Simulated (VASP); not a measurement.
# Density of states of InP

InP in the cubic space group F4̄3m, with a = 5.904 Å. Computed with r²SCAN in VASP (10 × 10 × 10 k-points). The cell was relaxed with r²SCAN. Zero is the top of the valence band.

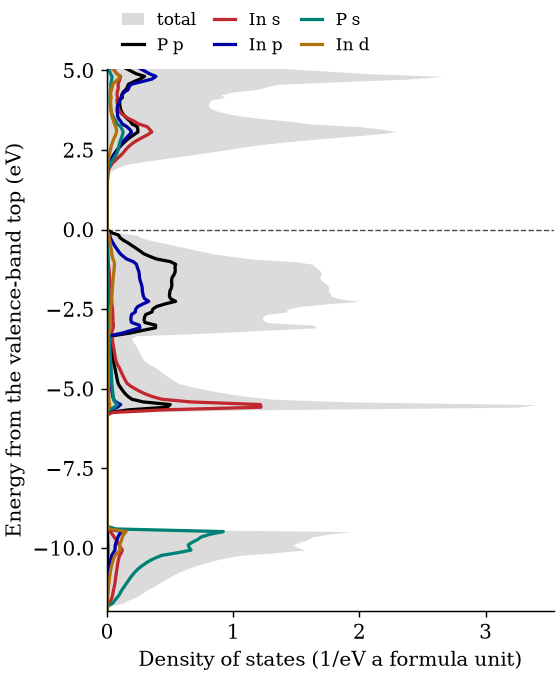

A gap of 1.04 eV parts the filled from the empty states on this mesh. The filled states reach without a break from zero down to about −5.7 eV and hold 6 electrons a formula unit. The next group, from −11.8 to −9.4 eV, holds 2 electrons: mainly P s (about 40 %). The run's other 10 electrons a formula unit lie deeper. Gaps from r²SCAN tend to be too small. Just above the gap the states are so sparse that the curve seems empty up to about 1.8 eV. Shares are parts of the total, and like the curves by orbital they count only what lies inside spheres round the atoms. Spin–orbit coupling is left out; with In in the crystal it would split and shift some of these bands, gaps included.

The run (VASP, SCF and DOS, r2SCAN, InP, 2 atoms, k-mesh 10×10×10, cutoff 400 eV) took 2.7 min on 2 MPI ranks of AMD EPYC 7571, shared host.
